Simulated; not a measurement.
# LiTaO3 (R3c): the host for defect calculations

Aim: the runs on the perfect crystal LiTaO3 (R3c) that a defect calculation needs first.

Main program and level: unnamed code; plane-wave PAW DFT, PBEsol; relaxation of the defect-free supercell from random displacements, a test of the host's stability.

## 1. The structure

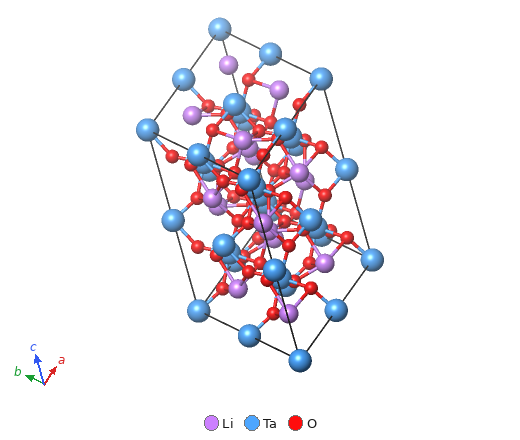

Start, viewed slightly off an axis; lithium purple, tantalum blue, oxygen red. Bonds to atoms that aren't drawn are left out. Some periodic images of atoms are drawn too.

The cell holds 80 atoms: 16 Li, 16 Ta and 48 O. Its edges and angles: a = 10.934 Å, b = 10.934 Å, c = 10.934 Å, α = 56.1°, β = 56.1°, γ = 56.1°.

## 2. Defect free supercell relaxed from displaced atoms

The input displaces the atoms at random before the relaxation, so that it can leave a symmetric saddle if there is one.

The input, pristine.rattled/input.yaml:

```yaml
crystal:
  lattice:
    - [5.1392061616, 2.9671220276, 9.1829968981]
    - [-5.1392061616, 2.9671220276, 9.1829968981]
    - [0.0, -5.9342441549, 9.1829968659]
  atoms:
    - { symbol: Li, position: [0.141201642, 0.141201642, 0.141201642] }
    - { symbol: Li, position: [0.391201642, 0.391201642, 0.391201642] }
    - { symbol: Ta, position: [0.4995956336, 0.4995956336, 0.4995956336] }
    - { symbol: Ta, position: [0.2495956336, 0.2495956336, 0.2495956336] }
    - { symbol: O, position: [0.4322709464, 0.3085334546, 0.1124978182] }
    - { symbol: O, position: [0.1822709464, 0.3624978182, 0.0585334546] }
    - { symbol: O, position: [0.3624978182, 0.0585334546, 0.1822709464] }
    - { symbol: O, position: [0.0585334546, 0.1822709464, 0.3624978182] }
    - { symbol: O, position: [0.1124978182, 0.4322709464, 0.3085334546] }
    - { symbol: O, position: [0.3085334546, 0.1124978182, 0.4322709464] }
    - { symbol: Li, position: [0.141201642, 0.141201642, 0.641201642] }
    - { symbol: Li, position: [0.391201642, 0.391201642, 0.891201642] }
    - { symbol: Ta, position: [0.4995956336, 0.4995956336, 0.9995956336] }
    - { symbol: Ta, position: [0.2495956336, 0.2495956336, 0.7495956336] }
    - { symbol: O, position: [0.4322709464, 0.3085334546, 0.6124978183] }
    - { symbol: O, position: [0.1822709464, 0.3624978182, 0.5585334546] }
    - { symbol: O, position: [0.3624978182, 0.0585334546, 0.6822709464] }
    - { symbol: O, position: [0.0585334546, 0.1822709464, 0.8624978182] }
    - { symbol: O, position: [0.1124978182, 0.4322709464, 0.8085334546] }
    - { symbol: O, position: [0.3085334546, 0.1124978182, 0.9322709464] }
    - { symbol: Li, position: [0.141201642, 0.641201642, 0.141201642] }
    - { symbol: Li, position: [0.391201642, 0.891201642, 0.391201642] }
    - { symbol: Ta, position: [0.4995956336, 0.9995956336, 0.4995956336] }
    - { symbol: Ta, position: [0.2495956336, 0.7495956336, 0.2495956336] }
    - { symbol: O, position: [0.4322709464, 0.8085334546, 0.1124978182] }
    - { symbol: O, position: [0.1822709464, 0.8624978182, 0.0585334546] }
    - { symbol: O, position: [0.3624978182, 0.5585334546, 0.1822709464] }
    - { symbol: O, position: [0.0585334546, 0.6822709464, 0.3624978182] }
    - { symbol: O, position: [0.1124978182, 0.9322709464, 0.3085334546] }
    - { symbol: O, position: [0.3085334546, 0.6124978183, 0.4322709464] }
    - { symbol: Li, position: [0.141201642, 0.641201642, 0.641201642] }
    - { symbol: Li, position: [0.391201642, 0.891201642, 0.891201642] }
    - { symbol: Ta, position: [0.4995956336, 0.9995956336, 0.9995956336] }
    - { symbol: Ta, position: [0.2495956336, 0.7495956336, 0.7495956336] }
    - { symbol: O, position: [0.4322709464, 0.8085334546, 0.6124978183] }
    - { symbol: O, position: [0.1822709464, 0.8624978182, 0.5585334546] }
    - { symbol: O, position: [0.3624978182, 0.5585334546, 0.6822709464] }
    - { symbol: O, position: [0.0585334546, 0.6822709464, 0.8624978182] }
    - { symbol: O, position: [0.1124978182, 0.9322709464, 0.8085334546] }
    - { symbol: O, position: [0.3085334546, 0.6124978183, 0.9322709464] }
    - { symbol: Li, position: [0.641201642, 0.141201642, 0.141201642] }
    - { symbol: Li, position: [0.891201642, 0.391201642, 0.391201642] }
    - { symbol: Ta, position: [0.9995956336, 0.4995956336, 0.4995956336] }
    - { symbol: Ta, position: [0.7495956336, 0.2495956336, 0.2495956336] }
    - { symbol: O, position: [0.9322709464, 0.3085334546, 0.1124978182] }
    - { symbol: O, position: [0.6822709464, 0.3624978182, 0.0585334546] }
    - { symbol: O, position: [0.8624978182, 0.0585334546, 0.1822709464] }
    - { symbol: O, position: [0.5585334546, 0.1822709464, 0.3624978182] }
    - { symbol: O, position: [0.6124978183, 0.4322709464, 0.3085334546] }
    - { symbol: O, position: [0.8085334546, 0.1124978182, 0.4322709464] }
    - { symbol: Li, position: [0.641201642, 0.141201642, 0.641201642] }
    - { symbol: Li, position: [0.891201642, 0.391201642, 0.891201642] }
    - { symbol: Ta, position: [0.9995956336, 0.4995956336, 0.9995956336] }
    - { symbol: Ta, position: [0.7495956336, 0.2495956336, 0.7495956336] }
    - { symbol: O, position: [0.9322709464, 0.3085334546, 0.6124978183] }
    - { symbol: O, position: [0.6822709464, 0.3624978182, 0.5585334546] }
    - { symbol: O, position: [0.8624978182, 0.0585334546, 0.6822709464] }
    - { symbol: O, position: [0.5585334546, 0.1822709464, 0.8624978182] }
    - { symbol: O, position: [0.6124978183, 0.4322709464, 0.8085334546] }
    - { symbol: O, position: [0.8085334546, 0.1124978182, 0.9322709464] }
    - { symbol: Li, position: [0.641201642, 0.641201642, 0.141201642] }
    - { symbol: Li, position: [0.891201642, 0.891201642, 0.391201642] }
    - { symbol: Ta, position: [0.9995956336, 0.9995956336, 0.4995956336] }
    - { symbol: Ta, position: [0.7495956336, 0.7495956336, 0.2495956336] }
    - { symbol: O, position: [0.9322709464, 0.8085334546, 0.1124978182] }
    - { symbol: O, position: [0.6822709464, 0.8624978182, 0.0585334546] }
    - { symbol: O, position: [0.8624978182, 0.5585334546, 0.1822709464] }
    - { symbol: O, position: [0.5585334546, 0.6822709464, 0.3624978182] }
    - { symbol: O, position: [0.6124978183, 0.9322709464, 0.3085334546] }
    - { symbol: O, position: [0.8085334546, 0.6124978183, 0.4322709464] }
    - { symbol: Li, position: [0.641201642, 0.641201642, 0.641201642] }
    - { symbol: Li, position: [0.891201642, 0.891201642, 0.891201642] }
    - { symbol: Ta, position: [0.9995956336, 0.9995956336, 0.9995956336] }
    - { symbol: Ta, position: [0.7495956336, 0.7495956336, 0.7495956336] }
    - { symbol: O, position: [0.9322709464, 0.8085334546, 0.6124978183] }
    - { symbol: O, position: [0.6822709464, 0.8624978182, 0.5585334546] }
    - { symbol: O, position: [0.8624978182, 0.5585334546, 0.6822709464] }
    - { symbol: O, position: [0.5585334546, 0.6822709464, 0.8624978182] }
    - { symbol: O, position: [0.6124978183, 0.9322709464, 0.8085334546] }
    - { symbol: O, position: [0.8085334546, 0.6124978183, 0.9322709464] }
basis:
  ecutwfc: 420
  xc_grid: 2
hamiltonian:
  xc: pbesol
kpoints:
  mp_grid: { grid: [1, 1, 1], shift: [0.25, 0.25, 0.25] }
scf:
  occupations: { method: fermi_dirac, width: 0.01 }
  max_iter: 80
output:
  forces: true
relax:
  f_tol: 0.01
  max_steps: 120
  random_displacement: { amplitude: 0.08, seed: 8756 }
checkpoint:
  write: "../pristine.rattled.run"
  compress: false
  write_wavefunctions: false
  write_every: 100000
```

Started as:

```sh
> dft run input.yaml --threads 4 --pin off --max-ram 7536MiB --backend cpu --events-out ev --progress --plain --runs-dir out
```

Numbers of over 12 decimals in the logs are rounded to 6 here.

What it wrote:

```text
[... repeated set-up lines and file paths are left out, and long positions are rounded to six places ...]
Engine: dft, aarch64-unknown-linux-gnu
Pseudopotentials: kind: paw
Pseudopotential: Li, paw, valence charge 3, recommended cutoff 420 eV (normal), Li.paw
Pseudopotential: Ta, paw, valence charge 13, recommended cutoff 420 eV (normal), Ta.paw
Pseudopotential: O, paw, valence charge 6, recommended cutoff 420 eV (normal), O.paw
Functional definition: PBEsol
  exchange = pbesol_x
  correlation = pbesol_c
Crystal: 80 atoms, lattice volume = 840.170 Å³
Basis set: ecut = 420 eV, 16399 PW (Γ), exchange–correlation on 150×150×150 points (8 copies of the dense FFT grid, shifted against one another)
Bands: 352, of which v1, the nominal top of the filled ones, is band 272 counted from 1 (271 counted from 0)
Symmetry: 1 space group operations
k-points: 1
Non-local potential: Li, projectors of the file, l = 0: 3, l = 1: 2, l = 2: 1
Non-local potential: Ta, projectors of the file, l = 0: 3, l = 1: 2, l = 2: 2, l = 3: 1
Non-local potential: O, projectors of the file, l = 0: 2, l = 1: 2, l = 2: 1
PAW form: soft (Blöchl's): semilocal exchange-correlation on the pseudo side does not see the compensation charge
PAW frozen core: Ta, regenerated for the run's functional, and the local potential with it (the file was generated under x = pbe(κ = 0.804, μ = 0.219515), c = pbe(β = 0.066725))
PAW frozen core: O, regenerated for the run's functional, and the local potential with it (the file was generated under x = pbe(κ = 0.804, μ = 0.219515), c = pbe(β = 0.066725))
PAW one-centre angular grid: Li, 110 points (default); XC on 64 Gauss nodes
PAW one-centre angular grid: Ta, 590 points (default); XC on 64 Gauss nodes
PAW one-centre angular grid: O, 110 points (default); XC on 64 Gauss nodes
Initial density: superposition of atomic densities (neutral atoms: chi_scale 0, normalization atom), corrected by the library's trained network
Initial wavefunctions: pseudopotential atomic-orbital guess
Functional: x = pbesol(κ = 0.804, μ = 0.123457), c = pbesol(β = 0.046)
SCF iter   1: F=—  HF=-187167.844091 eV  |F-HF|=—  |Δ(HF+E_count)|=         —  Δρ=1.74e-2  dr2=2.22e0  ethr=1.77e-3  ⟨swp⟩=6.0  Hψ=1326  notcnv=0  defer=61
preconditioner: auto → Resta (q_TF=auto, 2.538 Å⁻¹)  ε∞=5.1  [insulator: Δε(μ)=3.259 eV  Ē_g=12.327 eV  σ=0.010 eV  W_gap=1.00  n_scr=222 (ndim 8)  ℏωp=25.1 eV  f_vac=0.018  D(μ)=0.00/eV (n_scr^D=0)  ε∞_Penn≈5.1]
SCF iter   2: F=—  HF=-187167.340420 eV  |F-HF|=—  |Δ(HF+E_count)|=   5.04e-1  Δρ=4.30e-3  dr2=1.08e-1  ethr=4.08e-4  ⟨swp⟩=2.0  Hψ=558  notcnv=0  defer=75
SCF iter   3: F=—  HF=-187167.318054 eV  |F-HF|=—  |Δ(HF+E_count)|=   2.24e-2  Δρ=1.29e-3  dr2=9.26e-3  ethr=1.98e-5  ⟨swp⟩=2.0  Hψ=451  notcnv=0  defer=75
SCF iter   4: F=—  HF=-187167.318935 eV  |F-HF|=—  |Δ(HF+E_count)|=   8.81e-4  Δρ=6.33e-4  dr2=2.93e-3  ethr=1.70e-6  ⟨swp⟩=2.0  Hψ=538  notcnv=0  defer=75
SCF iter   5: F=—  HF=-187167.318492 eV  |F-HF|=—  |Δ(HF+E_count)|=   4.43e-4  Δρ=1.39e-4  dr2=1.62e-4  ethr=5.38e-7  ⟨swp⟩=2.0  Hψ=465  notcnv=0  defer=75
SCF iter   6: F=—  HF=-187167.318604 eV  |F-HF|=—  |Δ(HF+E_count)|=   1.12e-4  Δρ=5.16e-5  dr2=2.19e-5  ethr=2.97e-8  ⟨swp⟩=2.0  Hψ=532  notcnv=0  defer=75
SCF iter   7: F=—  HF=-187167.318605 eV  |F-HF|=—  |Δ(HF+E_count)|=   6.95e-7  Δρ=2.38e-5  dr2=4.90e-6  ethr=4.02e-9  ⟨swp⟩=2.0  Hψ=543  notcnv=0  defer=75
SCF iter   8: F=-187167.318605 eV  HF=-187167.318606 eV  |F-HF|=1.09e-7  |Δ(HF+E_count)|=   3.73e-7  Δρ=7.84e-6  dr2=5.30e-7  ethr=4.60e-10  ⟨swp⟩=4.0  Hψ=896  notcnv=0
SCF 1 converged in 8 iterations: F = -187167.318605 eV  dr2 = 5.30e-7
  greatest PAW one-centre occupation: 1.000 electrons in one spin orbital (limit 2), on the Li atom at site 11 (counted from 0), in its partial waves of l = 0
relax step   1: F+E_penalty+E_count = -187167.31860543 eV  Δ(F+E_penalty+E_count) = +0.000e0 eV  max|allowed force component| = 3.678e0 eV/Å  Δτ_max = 0.0000 Å  (8 SCF iters, dr2 threshold 2.50e-6 eV, accepted)
[...]
relax step   2: F+E_penalty+E_count = -187169.99666959 eV  Δ(F+E_penalty+E_count) = -2.678e0 eV  max|allowed force component| = 8.759e-1 eV/Å  Δτ_max = 0.1193 Å  (7 SCF iters, dr2 threshold 1.00e-4 eV, accepted)
relax step   3: F+E_penalty+E_count = -187170.50930100 eV  Δ(F+E_penalty+E_count) = -5.126e-1 eV  max|allowed force component| = 1.477e-1 eV/Å  Δτ_max = 0.1169 Å  (7 SCF iters, dr2 threshold 4.79e-5 eV, accepted)
relax step   4: F+E_penalty+E_count = -187170.52713773 eV  Δ(F+E_penalty+E_count) = -1.784e-2 eV  max|allowed force component| = 5.509e-2 eV/Å  Δτ_max = 0.0496 Å  (7 SCF iters, dr2 threshold 1.36e-6 eV, accepted)
relax step   5: F+E_penalty+E_count = -187170.53897550 eV  Δ(F+E_penalty+E_count) = -1.184e-2 eV  max|allowed force component| = 9.090e-3 eV/Å  Δτ_max = 0.0223 Å  (7 SCF iters, dr2 threshold 1.90e-7 eV, accepted)
[...]
relax step   6: F+E_penalty+E_count = -187170.53897551 eV  Δ(F+E_penalty+E_count) = -1.531e-8 eV  max|allowed force component| = 9.073e-3 eV/Å  Δτ_max = 0.0000 Å  (2 SCF iters, accepted)
SCF converged after 2 iterations
Free energy (F): -187170.538976 eV
Harris-Foulkes:  -187170.538975 eV  (|F-HF|=4.93e-8)
Internal energy: -187170.538976 eV  (E = F + TS)
[...]
E_smearing   = -0.000000  (= −TS)
  E_closure    = 0.000000  (closes the sum)
  Σ components = -187170.538976   (vs F -187170.538976, Δ=0.00e0)
--- Forces (eV/Å), atoms counted from 1 ---
  atom   1  Li    -0.00030758    -0.00009191    -0.00865023
  atom   2  Li    -0.00036167    -0.00051507    -0.00817953
  atom   3  Ta     0.00035967    -0.00099216     0.00695822
  atom   4  Ta    -0.00080629    -0.00031513     0.00651149
  atom   5  O      0.00371175     0.00212813     0.00129747
  atom   6  O      0.00453090     0.00274916    -0.00030561
  atom   7  O     -0.00017846    -0.00415712    -0.00012611
  atom   8  O     -0.00366381     0.00227257     0.00143017
  atom   9  O     -0.00182678     0.00187471     0.00044313
  atom  10  O      0.00027858    -0.00495164     0.00068080
  atom  11  Li     0.00037665     0.00053401    -0.00824254
  atom  12  Li    -0.00005690     0.00006292    -0.00864295
  atom  13  Ta    -0.00224359     0.00151664     0.00687744
  atom  14  Ta    -0.00136924     0.00137906     0.00658742
  atom  15  O      0.00267464     0.00193915     0.00003679
  atom  16  O      0.00495619     0.00233902     0.00020650
  atom  17  O      0.00051579    -0.00396719    -0.00074636
  atom  18  O     -0.00380514     0.00229792     0.00096120
  atom  19  O     -0.00274369     0.00187697    -0.00026553
  atom  20  O     -0.00046333    -0.00467621     0.00082926
  atom  21  Li    -0.00030650     0.00103493    -0.00800601
  atom  22  Li     0.00038098    -0.00049207    -0.00834659
  atom  23  Ta     0.00144412    -0.00157513     0.00739079
  atom  24  Ta    -0.00333848     0.00036030     0.00805495
[...]
atom  73  Ta     0.00053289     0.00232901     0.00570895
  atom  74  Ta     0.00157842     0.00041591     0.00724112
  atom  75  O      0.00451307     0.00136124    -0.00073558
  atom  76  O      0.00300807     0.00276727     0.00004006
  atom  77  O     -0.00100141    -0.00300534     0.00041937
  atom  78  O     -0.00292785     0.00035156    -0.00055092
  atom  79  O     -0.00393065     0.00115744     0.00092153
  atom  80  O     -0.00015677    -0.00391076     0.00055894
  max |Σ_I F_I| component: 8.07e-6 eV/Å
--- Relaxed structure (6 steps of the walk, 6 accepted, 0 SCFs on fresh bases) ---
  F+E_penalty+E_count = -187170.53897551 eV   max|allowed force component| = 9.073e-3 eV/Å
  atoms:
    - { symbol: Li, position: [0.141504, 0.140844, 0.141693] }
    - { symbol: Li, position: [0.391502, 0.390839, 0.391677] }
    - { symbol: Ta, position: [0.499909, 0.499263, 0.500100] }
    - { symbol: Ta, position: [0.249896, 0.249274, 0.250096] }
    - { symbol: O, position: [0.432229, 0.307788, 0.112043] }
    - { symbol: O, position: [0.182213, 0.361243, 0.058628] }
    - { symbol: O, position: [0.361889, 0.057794, 0.182409] }
    - { symbol: O, position: [0.058434, 0.181589, 0.362029] }
    - { symbol: O, position: [0.111851, 0.431612, 0.308603] }
    - { symbol: O, position: [0.308421, 0.111244, 0.432419] }
    - { symbol: Li, position: [0.141440, 0.140852, 0.641723] }
    - { symbol: Li, position: [0.391473, 0.390875, 0.891687] }
    - { symbol: Ta, position: [0.499917, 0.499252, 1.000091] }
    - { symbol: Ta, position: [0.249913, 0.249252, 0.750107] }
    - { symbol: O, position: [0.432243, 0.307771, 0.612060] }
    - { symbol: O, position: [0.182218, 0.361234, 0.558631] }
    - { symbol: O, position: [0.361871, 0.057785, 0.682432] }
    - { symbol: O, position: [0.058432, 0.181571, 0.862062] }
    - { symbol: O, position: [0.111869, 0.431590, 0.808614] }
    - { symbol: O, position: [0.308431, 0.111212, 0.932428] }
    - { symbol: Li, position: [0.141471, 0.640808, 0.141708] }
    - { symbol: Li, position: [0.391491, 0.890865, 0.391659] }
    - { symbol: Ta, position: [0.499893, 0.999264, 0.500105] }
    - { symbol: Ta, position: [0.249923, 0.749243, 0.250095] }
    - { symbol: O, position: [0.432240, 0.807791, 0.112056] }
    - { symbol: O, position: [0.182224, 0.861229, 0.058633] }
    - { symbol: O, position: [0.361882, 0.557785, 0.182414] }
    - { symbol: O, position: [0.058437, 0.681577, 0.362061] }
    - { symbol: O, position: [0.111863, 0.931588, 0.308616] }
    - { symbol: O, position: [0.308437, 0.611222, 0.432414] }
    - { symbol: Li, position: [0.141489, 0.640791, 0.641679] }
    - { symbol: Li, position: [0.391466, 0.890871, 0.891701] }
    - { symbol: Ta, position: [0.499919, 0.999263, 1.000087] }
    - { symbol: Ta, position: [0.249897, 0.749272, 0.750094] }
    - { symbol: O, position: [0.432231, 0.807781, 0.612059] }
    - { symbol: O, position: [0.182223, 0.861240, 0.558617] }
    - { symbol: O, position: [0.361854, 0.557794, 0.682412] }
    - { symbol: O, position: [0.058423, 0.681584, 0.862050] }
    - { symbol: O, position: [0.111850, 0.931588, 0.808627] }
    - { symbol: O, position: [0.308421, 0.611213, 0.932413] }
    - { symbol: Li, position: [0.641492, 0.140826, 0.141696] }
    - { symbol: Li, position: [0.891480, 0.390880, 0.391690] }
    - { symbol: Ta, position: [0.999901, 0.499258, 0.500103] }
    - { symbol: Ta, position: [0.749899, 0.249260, 0.250109] }
[...]
- { symbol: Li, position: [0.641491, 0.140857, 0.641680] }
    - { symbol: Li, position: [0.891502, 0.390856, 0.891691] }
    - { symbol: Ta, position: [0.999894, 0.499263, 1.000099] }
    - { symbol: Ta, position: [0.749892, 0.249270, 0.750108] }
[...]
- { symbol: Li, position: [0.641468, 0.640831, 0.141699] }
    - { symbol: Li, position: [0.891511, 0.890859, 0.391700] }
    - { symbol: Ta, position: [0.999911, 0.999260, 0.500085] }
    - { symbol: Ta, position: [0.749906, 0.749262, 0.250098] }
[...]
- { symbol: O, position: [0.611862, 0.931576, 0.308634] }
    - { symbol: O, position: [0.808427, 0.611207, 0.432429] }
    - { symbol: Li, position: [0.641494, 0.640826, 0.641690] }
    - { symbol: Li, position: [0.891491, 0.890838, 0.891634] }
    - { symbol: Ta, position: [0.999897, 0.999254, 1.000121] }
    - { symbol: Ta, position: [0.749887, 0.749271, 0.750098] }
    - { symbol: O, position: [0.932216, 0.807801, 0.612060] }
    - { symbol: O, position: [0.682228, 0.861219, 0.558621] }
    - { symbol: O, position: [0.861868, 0.557764, 0.682441] }
    - { symbol: O, position: [0.558412, 0.681606, 0.862056] }
    - { symbol: O, position: [0.611872, 0.931606, 0.808600] }
    - { symbol: O, position: [0.808411, 0.611229, 0.932424] }
[key lines of the parts left out:]
Fermi energy:    9.661535 eV
```

Run time: 2.7 min. Hardware: 4 threads of Arm Neoverse N1, shared host; peak memory 1.8 GiB; 9.2 min of CPU time.

The steps of the relaxation:

| step | energy less that of the first step (eV) | largest force component (eV/Å) |
| --- | --- | --- |
| 1 | 0.0000 | 3.6776 |
| 2 | -2.6781 | 0.8759 |
| 3 | -3.1907 | 0.1477 |
| 4 | -3.2085 | 0.0551 |
| 5 | -3.2204 | 0.0091 |
| 6 | -3.2204 | 0.0091 |

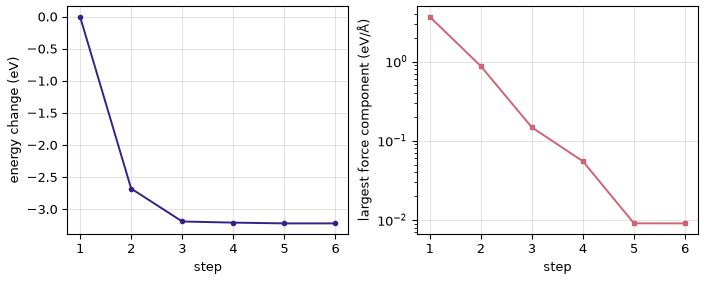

Energy and largest force along the relaxation.

The relaxation ends 40 meV an atom lower than the displaced start, with a largest force component of 0.0091 eV/Å.

## 3. Results

```yaml
symmetric_supercell_less_the_displaced_and_relaxed_one: 0.000 eV
```

The energy fell by 3.220 eV from the randomly displaced start; against the sites as typed, Ta14 ends farthest off, by 0.01 Å, once the mean shift is taken out. The displaced cell ends within 0.01 eV of the symmetric one, so no lower structure shows in this supercell. All at zero temperature.

[Logs are printed without paths, hosts, clocks, repeated set-up lines and the standing remarks that a program may print on its own settings, such as how far it seeks lower states.]

[Hosts, paths, dates, database ids (printed as entryN), source tags and the programs' standing remarks are cut or masked in the printed files.]

[Runs of the host that timed out are not shown.]

[For some hosts the program warned that the k-mesh of the response run may be too coarse for force constants and the static dielectric constant; such warnings are not always shown.]
